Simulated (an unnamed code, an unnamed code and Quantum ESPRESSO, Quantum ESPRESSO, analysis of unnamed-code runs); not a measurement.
**C_N in AlN (P6_3mc): one cell, two programs (unnamed code and Quantum ESPRESSO)**

Aim: the levels of C_N in AlN (P6_3mc) from two independent programs, on the same model: a cell of 72 host atoms with 1 N taken out and 1 C put in. One script applies the same correction to both.

Program: the unnamed code and Quantum ESPRESSO. Level of theory: two programs on one cell. Results are calculated unless marked as measured.

## (1) Set-up

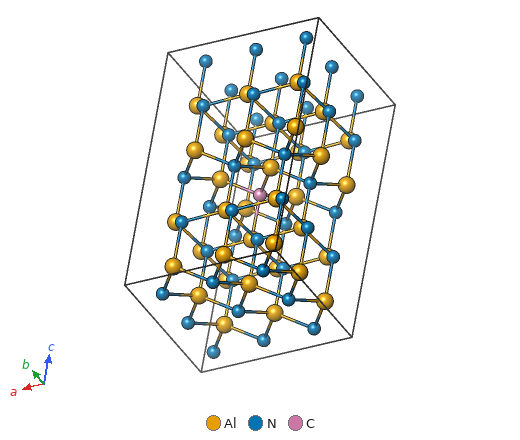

The cell as given, from a free direction (aluminium orange, nitrogen blue, carbon pink). Some periodic images of atoms are drawn too.

The cell holds 72 atoms: 36 Al, 35 N and 1 C. Its edges and angles: a = 9.345 Å, b = 9.345 Å, c = 9.978 Å, α = 90.0°, β = 90.0°, γ = 120.0°. It derives from AlN (space group P6_3mc). Nearest the centre at fractional (0.556, 0.444, 0.440): C35 at 0.00 Å, Al26 at 1.89 Å, Al58 at 1.89 Å, Al34 at 1.89 Å, Al33 at 1.90 Å, N32 at 3.08 Å, N28 at 3.08 Å, N64 at 3.08 Å.

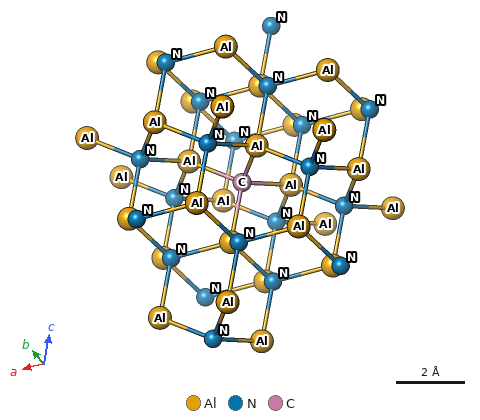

The atoms within 5 Å of the centre.

As a file:

```xyz
72
Lattice="9.3450 0.0000 0.0000 -4.6725 8.0930 0.0000 0.0000 0.0000 9.9778" Properties=species:S:1:pos:R:3 pbc="T T T"
Al    1.5575    0.8992    2.4901
Al    0.0000    1.7984    4.9845
N     1.5575    0.8992    4.3946
N     0.0000    1.7984    1.9002
Al    1.5575    0.8992    7.4790
Al    0.0000    1.7984    9.9734
N     1.5575    0.8992    9.3835
N     0.0000    1.7984    6.8891
Al    0.0000    3.5969    2.4901
Al   -1.5575    4.4961    4.9845
N     0.0000    3.5969    4.3946
N    -1.5575    4.4961    1.9002
Al    0.0000    3.5969    7.4790
Al   -1.5575    4.4961    9.9734
N     0.0000    3.5969    9.3835
N    -1.5575    4.4961    6.8891
Al   -1.5575    6.2945    2.4901
Al   -3.1150    7.1938    4.9845
N    -1.5575    6.2945    4.3946
N    -3.1150    7.1938    1.9002
Al   -1.5575    6.2945    7.4790
Al   -3.1150    7.1938    9.9734
N    -1.5575    6.2945    9.3835
N    -3.1150    7.1938    6.8891
Al    4.6725    0.8992    2.4901
Al    3.1150    1.7984    4.9845
N     4.6725    0.8992    4.3946
N     3.1150    1.7984    1.9002
Al    4.6725    0.8992    7.4790
Al    3.1150    1.7984    9.9734
N     4.6725    0.8992    9.3835
N     3.1150    1.7984    6.8891
Al    3.1150    3.5969    2.4901
Al    1.5575    4.4961    4.9845
C     3.1150    3.5969    4.3946
N     1.5575    4.4961    1.9002
Al    3.1150    3.5969    7.4790
Al    1.5575    4.4961    9.9734
N     3.1150    3.5969    9.3835
N     1.5575    4.4961    6.8891
Al    1.5575    6.2945    2.4901
Al    0.0000    7.1938    4.9845
N     1.5575    6.2945    4.3946
N     0.0000    7.1938    1.9002
Al    1.5575    6.2945    7.4790
Al    0.0000    7.1938    9.9734
N     1.5575    6.2945    9.3835
N     0.0000    7.1938    6.8891
Al    7.7875    0.8992    2.4901
Al    6.2300    1.7984    4.9845
N     7.7875    0.8992    4.3946
N     6.2300    1.7984    1.9002
Al    7.7875    0.8992    7.4790
Al    6.2300    1.7984    9.9734
N     7.7875    0.8992    9.3835
N     6.2300    1.7984    6.8891
Al    6.2300    3.5969    2.4901
Al    4.6725    4.4961    4.9845
N     6.2300    3.5969    4.3946
N     4.6725    4.4961    1.9002
Al    6.2300    3.5969    7.4790
Al    4.6725    4.4961    9.9734
N     6.2300    3.5969    9.3835
N     4.6725    4.4961    6.8891
Al    4.6725    6.2945    2.4901
Al    3.1150    7.1938    4.9845
N     4.6725    6.2945    4.3946
N     3.1150    7.1938    1.9002
Al    4.6725    6.2945    7.4790
Al    3.1150    7.1938    9.9734
N     4.6725    6.2945    9.3835
N     3.1150    7.1938    6.8891
```

The host's dielectric constants go in as inputs: (4.51, 4.51, 4.73) along x, y and z for the electrons alone, (8.19, 8.19, 9.69) along x, y and z with the ions, from a response run on this crystal (DFPT, PBEsol, ph.x of Quantum ESPRESSO) at that run's own cell.

The cell's shortest repeat is 9.3 Å.

## (2) the unnamed code: the charge states

Each charge needs its own total energy at its own relaxed structure. The first state starts from small random displacements of the atoms near the defect, and the others from the structure of a charge already relaxed. A uniform background keeps charged cells neutral.

Method: plane-wave PAW DFT, PBEsol. One state in full; the table below says how the others differ.

Input file input.yaml:

```yaml
crystal:
  lattice:
    - [9.3449670082, 8.62e-08, 0.0]
    - [-4.6724835787, 8.0929787835, 0.0]
    - [0.0, 0.0, 9.9778324024]
  atoms:
    - { symbol: Al, position: [0.2222222222, 0.1111111111, 0.249560765] }
    - { symbol: Al, position: [0.1111111111, 0.2222222222, 0.499560765] }
    - { symbol: "N", position: [0.2263004915, 0.1135422477, 0.4441854906] }
    - { symbol: "N", position: [0.1111111111, 0.2222222222, 0.190439235] }
    - { symbol: Al, position: [0.2222222222, 0.1111111111, 0.749560765] }
    - { symbol: Al, position: [0.1111111111, 0.2222222222, 0.999560765] }
    - { symbol: "N", position: [0.2222222222, 0.1111111111, 0.940439235] }
    - { symbol: "N", position: [0.1111111111, 0.2222222222, 0.690439235] }
    - { symbol: Al, position: [0.2222222222, 0.4444444444, 0.249560765] }
    - { symbol: Al, position: [0.1111111111, 0.5555555556, 0.499560765] }
    - { symbol: "N", position: [0.2208997436, 0.4482547393, 0.4429733939] }
    - { symbol: "N", position: [0.1111111111, 0.5555555556, 0.190439235] }
    - { symbol: Al, position: [0.2222222222, 0.4444444444, 0.749560765] }
    - { symbol: Al, position: [0.1111111111, 0.5555555556, 0.999560765] }
    - { symbol: "N", position: [0.2222222222, 0.4444444444, 0.940439235] }
    - { symbol: "N", position: [0.1111111111, 0.5555555556, 0.690439235] }
    - { symbol: Al, position: [0.2222222222, 0.7777777778, 0.249560765] }
    - { symbol: Al, position: [0.1111111111, 0.8888888889, 0.499560765] }
    - { symbol: "N", position: [0.2222222222, 0.7777777778, 0.440439235] }
    - { symbol: "N", position: [0.1111111111, 0.8888888889, 0.190439235] }
    - { symbol: Al, position: [0.2222222222, 0.7777777778, 0.749560765] }
    - { symbol: Al, position: [0.1111111111, 0.8888888889, 0.999560765] }
    - { symbol: "N", position: [0.2222222222, 0.7777777778, 0.940439235] }
    - { symbol: "N", position: [0.1111111111, 0.8888888889, 0.690439235] }
    - { symbol: Al, position: [0.5555555556, 0.1111111111, 0.249560765] }
    - { symbol: Al, position: [0.4486528881, 0.2263904864, 0.4964426595] }
    - { symbol: "N", position: [0.5564774585, 0.1148445669, 0.4365458785] }
    - { symbol: "N", position: [0.438764214, 0.2197192387, 0.1884936986] }
    - { symbol: Al, position: [0.5555555556, 0.1111111111, 0.749560765] }
    - { symbol: Al, position: [0.4444444444, 0.2222222222, 0.999560765] }
    - { symbol: "N", position: [0.5555555556, 0.1111111111, 0.940439235] }
    - { symbol: "N", position: [0.4386218411, 0.217525366, 0.6905432389] }
    - { symbol: Al, position: [0.5590466481, 0.4472630296, 0.2535711521] }
    - { symbol: Al, position: [0.4443085971, 0.5541970941, 0.5044226733] }
    - { symbol: C, position: [0.5559192255, 0.4436935464, 0.4453647879] }
    - { symbol: "N", position: [0.4452306382, 0.555558244, 0.1854823331] }
    - { symbol: Al, position: [0.5589952647, 0.4472463447, 0.7535981486] }
    - { symbol: Al, position: [0.4444444444, 0.5555555556, 0.999560765] }
    - { symbol: "N", position: [0.5555555556, 0.4444444444, 0.940439235] }
    - { symbol: "N", position: [0.4440727348, 0.5519453481, 0.6866006856] }
    - { symbol: Al, position: [0.5555555556, 0.7777777778, 0.249560765] }
    - { symbol: Al, position: [0.4444444444, 0.8888888889, 0.499560765] }
    - { symbol: "N", position: [0.5525293943, 0.7768292538, 0.4447759421] }
    - { symbol: "N", position: [0.4444444444, 0.8888888889, 0.190439235] }
    - { symbol: Al, position: [0.5555555556, 0.7777777778, 0.749560765] }
    - { symbol: Al, position: [0.4444444444, 0.8888888889, 0.999560765] }
    - { symbol: "N", position: [0.5555555556, 0.7777777778, 0.940439235] }
    - { symbol: "N", position: [0.4444444444, 0.8888888889, 0.690439235] }
    - { symbol: Al, position: [0.8888888889, 0.1111111111, 0.249560765] }
    - { symbol: Al, position: [0.7777777778, 0.2222222222, 0.499560765] }
    - { symbol: "N", position: [0.8888888889, 0.1111111111, 0.440439235] }
    - { symbol: "N", position: [0.7777777778, 0.2222222222, 0.190439235] }
    - { symbol: Al, position: [0.8888888889, 0.1111111111, 0.749560765] }
    - { symbol: Al, position: [0.7777777778, 0.2222222222, 0.999560765] }
    - { symbol: "N", position: [0.8888888889, 0.1111111111, 0.940439235] }
    - { symbol: "N", position: [0.7777777778, 0.2222222222, 0.690439235] }
    - { symbol: Al, position: [0.8888888889, 0.4444444444, 0.249560765] }
    - { symbol: Al, position: [0.7740314865, 0.5519778864, 0.503211735] }
    - { symbol: "N", position: [0.883769269, 0.4428056992, 0.4377701951] }
    - { symbol: "N", position: [0.7740858089, 0.5550602039, 0.1866256024] }
    - { symbol: Al, position: [0.8888888889, 0.4444444444, 0.749560765] }
    - { symbol: Al, position: [0.7777777778, 0.5555555556, 0.999560765] }
    - { symbol: "N", position: [0.8888888889, 0.4444444444, 0.940439235] }
    - { symbol: "N", position: [0.7828983248, 0.5571402893, 0.6930900655] }
    - { symbol: Al, position: [0.8888888889, 0.7777777778, 0.249560765] }
    - { symbol: Al, position: [0.7777777778, 0.8888888889, 0.499560765] }
    - { symbol: "N", position: [0.8866560863, 0.7798984827, 0.4439944705] }
    - { symbol: "N", position: [0.7777777778, 0.8888888889, 0.190439235] }
    - { symbol: Al, position: [0.8888888889, 0.7777777778, 0.749560765] }
    - { symbol: Al, position: [0.7777777778, 0.8888888889, 0.999560765] }
    - { symbol: "N", position: [0.8888888889, 0.7777777778, 0.940439235] }
    - { symbol: "N", position: [0.7777777778, 0.8888888889, 0.690439235] }
total_charge: -1
basis:
  ecutwfc: 420
  xc_grid: 2
hamiltonian:
  xc: pbesol
  pseudopotentials: { kind: paw, paw: { folder: soft_1 }, xc_functional: pbe }
kpoints:
  mp_grid: { grid: [1, 1, 1], shift: [0.25, 0.25, 0.25] }
scf:
  occupations: { method: fixed }
  max_iter: 100
output:
  forces: true
  eigenvalues: unsolved
  write_density: true
  write_potential: true
  volumetric_format: npy
relax:
  f_tol: 0.02
  max_steps: 70
```

Started as:

```bash
$ dft run input.yaml --threads 4 --pin off --max-ram 16015MiB --backend cpu --events-out ev --progress --plain --runs-dir out
```

Numbers of over 12 decimals in the logs are rounded to 6 here.

Log:

```text
[... repeated set-up lines and file paths are left out, and long positions are rounded to six places ...]
settings of this run that can trade accuracy for cost: output.eigenvalues: unsolved. Do not mix this run's numbers with those of runs without the same settings; the input reference describes each key
The last accepted step is kept in <dir> (removed where the run ends without a failure and the disk answers)
Engine: dft, x86_64-unknown-linux-gnu
Pseudopotentials: kind: paw
Pseudopotential: Al, paw, valence charge 3, recommended cutoff 420 eV (normal), soft_1/Al.paw
Pseudopotential: N, paw, valence charge 5, recommended cutoff 420 eV (normal), soft_1/N.paw
Pseudopotential: C, paw, valence charge 4, recommended cutoff 420 eV (normal), soft_1/C.paw
Functional definition: PBEsol
  exchange = pbesol_x
  correlation = pbesol_c
Crystal: 72 atoms, lattice volume = 754.610 Å³
[...]
F+E_penalty+E_count = -32471.25085617 eV   max|allowed force component| = 9.087e-3 eV/Å
  atoms:
    - { symbol: Al, position: [0.223705, 0.111813, 0.250496] }
    - { symbol: Al, position: [0.112533, 0.223073, 0.499060] }
    - { symbol: N, position: [0.219843, 0.108606, 0.440715] }
    [... 22 atoms left out ...]
    - { symbol: Al, position: [0.444419, 0.222328, 0.500494] }
    - { symbol: N, position: [0.554491, 0.108514, 0.440734] }
    [... 5 atoms left out ...]
    - { symbol: Al, position: [0.555479, 0.444444, 0.251278] }
    - { symbol: Al, position: [0.444150, 0.555762, 0.500530] }
    - { symbol: C, position: [0.555149, 0.444810, 0.442762] }
    [... 4 atoms left out ...]
    - { symbol: N, position: [0.442488, 0.557393, 0.693502] }
    [... 17 atoms left out ...]
    - { symbol: Al, position: [0.777610, 0.555519, 0.500477] }
    - { symbol: N, position: [0.891436, 0.445445, 0.440714] }
    - { symbol: N, position: [0.779368, 0.556077, 0.186516] }
    [... 12 atoms left out ...]
settings of this run that can trade accuracy for cost: output.eigenvalues: unsolved. Do not mix this run's numbers with those of runs without the same settings; the input reference describes each key
[key lines of the parts left out:]
SCF converged after 3 iterations
Free energy (F): -32471.250856 eV
Fermi energy:    7.647227 eV
```

Wall time 17 s (4 threads of Intel Xeon 6975P-C (Granite Rapids), shared host); peak memory 1.2 GiB.

The runs, on 4 threads of Intel Xeon 6975P-C (Granite Rapids), shared host:

```csv
charge,moment held (μB),k-points,occupations,outcome,force calls,largest force component (eV/Å),time
−1,no spin,"one point at (¼, ¼, ¼)",fixed,converged,6,0.0091,17 s
+1,no spin,"one point at (¼, ¼, ¼)",fixed,converged,8,0.0097,27 s
0,1,"one point at (¼, ¼, ¼)",fixed,converged,13,0.0061,89 s
```

(Part 1 of 2 ends here.)

[Logs are printed without paths, hosts, clocks, repeated set-up lines and the standing remarks that a program may print on its own settings, such as how far it seeks lower states.]

[Hosts, paths, dates, database ids (printed as entryN), source tags and the programs' standing remarks are cut or masked in the printed files.]

[Where a table of states has a column of steps, it counts the stored structures, which are thinned; the runs took as many ionic steps or more.]

[For some hosts the program warned that the k-mesh of the response run may be too coarse for force constants and the static dielectric constant; such warnings are not shown here.]

[This study's Quantum ESPRESSO runs used version 7.5.]
